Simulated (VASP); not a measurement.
# Workfunction calculation of GeSe (part 1 of 2)

GeSe (slab, 8 atoms in the cell), computed with Kohn-Sham DFT of a periodic cell, LDA, VASP PAW LDA potentials, recommended, no spin polarisation (VASP 6.6.1).

The structure derives from an entry of the Crystallography Open Database.

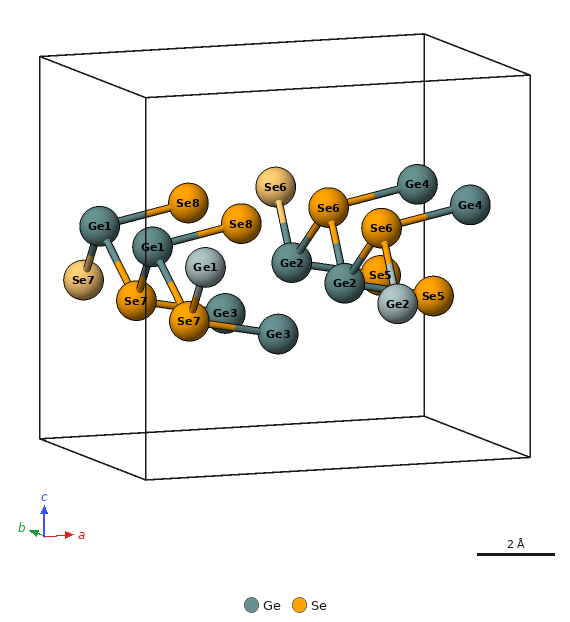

Fig. 1: The structure as given in the input (ball-and-stick view of the 1 × 2 repeat of the cell, with the vacuum cut short, seen slightly off an axis; neighbours outside the cell are drawn fainter; atoms are numbered from 1 in the order of the input). An atom can appear more than once, as a periodic image. Near neighbours in the periodic cell (some may lie outside the picture): Ge has 3 Se at 2.54 to 2.58 Å; Ge has 1 Se at 2.54 Å; Se has 1 Ge at 2.54 Å; Se has 3 Ge at 2.54 to 2.58 Å.

### INCAR
```
ALGO     = Fast           # electronic algorithm
DIPOL    = 0.5 0.5 0.500
EDIFF    = 1E-7           # SCF threshold, eV
ENCUT    = 300            # plane-wave cutoff, eV
IDIPOL   = 3            
ISIF     = 2              # what is computed and relaxed
ISMEAR   = 0              # smearing method
KPAR     = 2            
LASPH    = True           # aspherical terms in the spheres
LCHARG   = True           # write CHGCAR
LDIPOL   = True         
LREAL    = False          # projectors in reciprocal space
LVACPOTAV= True         
LVHAR    = True         
LWAVE    = False          # write WAVECAR
NELM     = 80             # most SCF steps
PREC     = Accurate       # precision mode
SIGMA    = 0.05           # smearing width, eV
```

### KPOINTS
```
k-points
0
Gamma
  2 4 1
```

### POSCAR
```
GeSe
1.0
   10.7900000000      0.0000000000      0.0000000000
    0.0000000000      3.8200000000      0.0000000000
    0.0000000000      0.0000000000     13.1185599988
Ge Se
4 4
Direct
    0.1210000000      0.7500000000      0.5480784476
    0.6210000000      0.7500000000      0.4519215524
    0.3790000000      0.2500000000      0.3811393934
    0.8790000000      0.2500000000      0.6188606066
    0.8520000000      0.7500000000      0.4155288385
    0.6480000000      0.2500000000      0.5824678929
    0.1480000000      0.2500000000      0.4175321071
    0.3520000000      0.7500000000      0.5844711615
```

Run as:
```bash
cat potpaw_LDA.64/Ge_d/POTCAR potpaw_LDA.64/Se/POTCAR > POTCAR
mpirun -np 2 vasp_std > vasp.out
```

### OSZICAR
```
N       E                     dE             d eps       ncg     rms          rms(c)
DAV:   1     0.605636307600E+03    0.60564E+03   -0.29102E+04   664   0.149E+03
DAV:   2     0.621787066802E+02   -0.54346E+03   -0.52981E+03   704   0.364E+02
DAV:   3    -0.306026518164E+02   -0.92781E+02   -0.89931E+02   800   0.148E+02
DAV:   4    -0.352684794053E+02   -0.46658E+01   -0.46064E+01   664   0.390E+01
DAV:   5    -0.354546397637E+02   -0.18616E+00   -0.18600E+00   872   0.725E+00    0.723E+00
RMM:   6    -0.337377109307E+02    0.17169E+01   -0.33184E+00   739   0.563E+00    0.453E+00
RMM:   7    -0.335510660962E+02    0.18664E+00   -0.54155E-01   824   0.237E+00    0.272E+00
RMM:   8    -0.335087965272E+02    0.42270E-01   -0.44251E-01   909   0.178E+00    0.119E+00
RMM:   9    -0.334712428305E+02    0.37554E-01   -0.82899E-02   772   0.111E+00    0.446E-01
RMM:  10    -0.334663642377E+02    0.48786E-02   -0.22987E-02   945   0.508E-01    0.221E-01
RMM:  11    -0.334686965678E+02   -0.23323E-02   -0.43746E-03   856   0.226E-01    0.111E-01
RMM:  12    -0.334704421008E+02   -0.17455E-02   -0.24882E-03   900   0.140E-01    0.859E-02
RMM:  13    -0.334716399583E+02   -0.11979E-02   -0.14356E-03   907   0.898E-02    0.419E-02
RMM:  14    -0.334729115647E+02   -0.12716E-02   -0.58375E-04   803   0.635E-02    0.243E-02
RMM:  15    -0.334735520787E+02   -0.64051E-03   -0.13156E-04   838   0.357E-02    0.222E-02
RMM:  16    -0.334739694128E+02   -0.41733E-03   -0.91364E-05   834   0.201E-02    0.177E-02
RMM:  17    -0.334740939893E+02   -0.12458E-03   -0.18426E-05   762   0.112E-02    0.517E-03
RMM:  18    -0.334741533420E+02   -0.59353E-04   -0.12386E-05   673   0.725E-03    0.203E-03
RMM:  19    -0.334741641932E+02   -0.10851E-04   -0.46979E-06   650   0.438E-03    0.497E-04
RMM:  20    -0.334741678110E+02   -0.36178E-05   -0.98601E-07   610   0.244E-03    0.593E-04
RMM:  21    -0.334741697357E+02   -0.19247E-05   -0.43701E-07   553   0.165E-03    0.192E-04
RMM:  22    -0.334741699322E+02   -0.19647E-06   -0.12370E-07   451   0.114E-03    0.679E-05
RMM:  23    -0.334741699855E+02   -0.53322E-07   -0.56680E-08   373   0.947E-04
   1 F= -.33474170E+02 E0= -.33464652E+02  d E =-.190357E-01
```

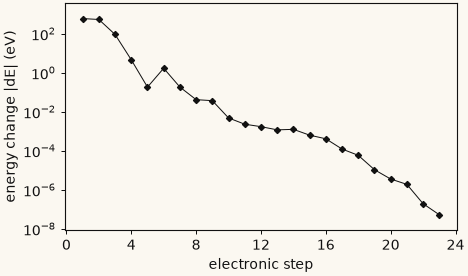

Fig. 2: Convergence of the self-consistent field: energy change |dE| against the electronic step. It takes 23 electronic steps. The density is held fixed in the first few steps, and dE rises again when its update begins.

### Parts of OUTCAR
```
EDIFF = 1E-7
   ENCUT = 300
   ISIF = 2
   ISMEAR = 0
   LASPH = True
   LREAL = False
   NELM = 80
   PREC = Accurate

 ion  position               nearest neighbor table
   1  0.121  0.750  0.548-   8 2.54   7 2.58   7 2.58
   2  0.621  0.750  0.452-   5 2.54   6 2.58   6 2.58
   3  0.379  0.250  0.381-   7 2.54
   4  0.879  0.250  0.619-   6 2.54
   5  0.852  0.750  0.416-   2 2.54
   6  0.648  0.250  0.582-   4 2.54   2 2.58   2 2.58
   7  0.148  0.250  0.418-   3 2.54   1 2.58   1 2.58
   8  0.352  0.750  0.584-   1 2.54

  LATTYP: Found a simple orthorhombic cell.
 ALAT       =     3.8200000000
 B/A-ratio  =     2.8246073298
 C/A-ratio  =     3.4341780102

  Lattice vectors:

 A1 = (   0.0000000000,  -3.8200000000,   0.0000000000)
 A2 = (  10.7900000000,   0.0000000000,   0.0000000000)
 A3 = (   0.0000000000,   0.0000000000,  13.1185599988)

Analysis of symmetry for initial positions (statically):
=====================================================================
 Subroutine PRICEL returns:
 Original cell was already a primitive cell.

 Routine SETGRP: Setting up the symmetry group for a
 simple orthorhombic supercell.

 Subroutine GETGRP returns: Found  4 space group operations
 (whereof  1 operations were pure point group operations)
 out of a pool of  8 trial point group operations.

The static configuration has the point symmetry C_1 .
 The point group associated with its full space group is C_2v.

Analysis of symmetry for dynamics (positions and initial velocities):
=====================================================================
 Subroutine PRICEL returns:
 Original cell was already a primitive cell.

 Routine SETGRP: Setting up the symmetry group for a
 simple orthorhombic supercell.

 Subroutine GETGRP returns: Found  4 space group operations
 (whereof  1 operations were pure point group operations)
 out of a pool of  8 trial point group operations.

The dynamic configuration has the point symmetry C_1 .
 The point group associated with its full space group is C_2v.

 Subroutine INISYM returns: Found  4 space group operations
 (whereof  1 operations are pure point group operations),
 and found     1 'primitive' translations

----------------------------------------------------------------------------------------

                                     Primitive cell

  volume of cell :     540.7182

  direct lattice vectors                    reciprocal lattice vectors
    10.790000000  0.000000000  0.000000000     0.092678406  0.000000000  0.000000000
     0.000000000  3.820000000  0.000000000     0.000000000  0.261780105  0.000000000
     0.000000000  0.000000000 13.118559999     0.000000000  0.000000000  0.076227879

  length of vectors
    10.790000000  3.820000000 13.118559999     0.092678406  0.261780105  0.076227879

  position of ions in fractional coordinates (direct lattice)
     0.121000000  0.750000000  0.548078448
     0.621000000  0.750000000  0.451921552
     0.379000000  0.250000000  0.381139393
     0.879000000  0.250000000  0.618860607
     0.852000000  0.750000000  0.415528839
     0.648000000  0.250000000  0.582467893
     0.148000000  0.250000000  0.417532107
     0.352000000  0.750000000  0.584471161

  ion indices of the primitive-cell ions
   primitive index   ion index
                 1           1
                 2           2
                 3           3
                 4           4
                 5           5
                 6           6
                 7           7
                 8           8

----------------------------------------------------------------------------------------

 KPOINTS: k-points

Automatic generation of k-mesh.
 Grid dimensions read from file:
 generate k-points for:    2    4    1

 Generating k-lattice:

  Cartesian coordinates                     Fractional coordinates (reciprocal lattice)
     0.046339203  0.000000000  0.000000000     0.500000000  0.000000000  0.000000000
     0.000000000  0.065445026  0.000000000     0.000000000  0.250000000  0.000000000
     0.000000000  0.000000000  0.076227879     0.000000000  0.000000000  1.000000000

  Length of vectors
     0.046339203  0.065445026  0.076227879

  Shift w.r.t. Gamma in fractional coordinates (k-lattice)
     0.000000000  0.000000000  0.000000000

 Subroutine IBZKPT returns following result:
 ===========================================

 Found      6 irreducible k-points:

 Following reciprocal coordinates:
            Coordinates               Weight
  0.000000  0.000000  0.000000      1.000000
  0.500000  0.000000  0.000000      1.000000
  0.000000  0.250000  0.000000      2.000000
  0.500000  0.250000  0.000000      2.000000
  0.000000  0.500000  0.000000      1.000000
  0.500000  0.500000  0.000000      1.000000
   k-points           NKPTS =      6   k-points in BZ     NKDIM =      6   number of bands    NBANDS=     48
   number of dos      NEDOS =    301   number of ions     NIONS =      8
   total plane-waves  NPLWV = 122880
   dimension x,y,z NGX =    64 NGY =   24 NGZ =   80
   dimension x,y,z NGXF=   128 NGYF=   48 NGZF=  160
   ions per type =               4   4
   NGX,Y,Z   is equivalent  to a cutoff of   9.86, 10.44, 10.14 a.u.
   NGXF,Y,Z  is equivalent  to a cutoff of  19.72, 20.89, 20.28 a.u.
 SYSTEM =  unknown system
   PREC   = accura    normal or accurate (medium, high low for compatibility)
   ISTART =      0    job   : 0-new  1-cont  2-samecut
   ICHARG =      2    charge: 1-file 2-atom 10-const
   ISPIN  =      1    spin polarized calculation?
   LNONCOLLINEAR =      F non collinear calculations
   LSORBIT =      F    spin-orbit coupling
   LASPH  =      T    aspherical Exc in radial PAW
   ENCUT  =  300.0 eV  22.05 Ry    4.70 a.u.  15.24  5.39 18.53*2*pi/ulx,y,z
   NELM   =     80;   NELMIN=  2; NELMDL= -5     # of ELM steps
   EDIFF  = 0.1E-06   stopping-criterion for ELM
   LREAL  =      F    real-space projection
   EDIFFG = 0.1E-05   stopping-criterion for IOM
   NSW    =      0    number of steps for IOM
   IBRION =     -1    ionic relax: 0-MD 1-quasi-New 2-CG
   NFREE  =      0    steps in history (QN), initial steepest desc. (CG)
   ISIF   =      2    stress and relaxation
   ISYM   =      2    0-nonsym 1-usesym 2-fastsym
   POTIM  = 0.5000    time-step for ionic-motion
   TEBEG  =    0.0;   TEEND  =   0.0 temperature during run
   PSTRESS=    0.0 pullay stress
   NELECT =      80.0000    total number of electrons
   NUPDOWN=      -1.0000    fix difference up-down
   EMIN   =  10.00;   EMAX   =-10.00  energy-range for DOS
   EFERMI =   0.00;   METHOD = LEGACY
   ISMEAR =     0;   SIGMA  =   0.05  broadening in eV -4-tet -1-fermi 0-gaus
   EFERMI_NEDOS =   21; number of points for ismear=-14 and -15
   IALGO  =     68    algorithm
   IMIX   =      4    mixing-type and parameters
     AMIX     =   0.40;   BMIX     =  1.00
     AMIX_MAG =   1.60;   BMIX_MAG =  1.00
  volume/ion in A,a.u.               =      67.59       456.12
  Fermi-wavevector in a.u.,A,eV,Ry     =   0.865860  1.636239 10.200479  0.749714
  Thomas-Fermi vector in A             =   1.984165
   LORBIT       =      0    0 simple, 1 ext, 2 COOP (PROOUT), +10 PAW based schemes
   GGA     = CA    functional components
   LHFCALC =     F    Hartree Fock is set to
   AEXX    =    0.0000 exact exchange contribution
   IVDW    =     0    specifies the selected vdW correction
   LEPSILON=     F    determine dielectric tensor
   LRPA    =     F    only Hartree local field effects (RPA)
 non-spin polarized calculation
 RMM-DIIS sequential band-by-band and
 Gauss-broadening in eV      SIGMA  =   0.05
  energy-cutoff  :      300.00
  volume of cell :      540.72
 maximum number of plane-waves:      6418
 NGX is ok and might be reduce to    64
   NGX = 31   NGY = 11   NGZ = 37

 dipolmoment           0.000000      0.000000     -0.000000 electrons x Angstroem

 number of electron      80.0000167 magnetization

 dipolmoment           0.000000      0.000000      0.000000 electrons x Angstroem

 Free energy of the ion-electron system (eV)
  ---------------------------------------------------
  ext. energy  EPLUGINS =         0.00000000
  ---------------------------------------------------
  free energy    TOTEN  =       -33.47416999 eV

  energy without entropy =      -33.45513430  energy(sigma->0) =      -33.46465214

 E-fermi :  -1.6909     XC(G=0):  -4.6476     alpha+bet : -3.3643

 val. band max:       -1.8373890606   @ k =   0.0000   0.0000   0.0000
 cond. band min:      -1.6830445739   @ k =   0.0000   0.2500   0.0000
 fundamental gap:      0.1543444868
 Fermi energy:        -1.6908826369
```

The VASP run behind this took 64 s (wall time) on 2 MPI ranks of Intel Xeon Platinum 8488C (Sapphire Rapids). The host was shared, so the time is rough.
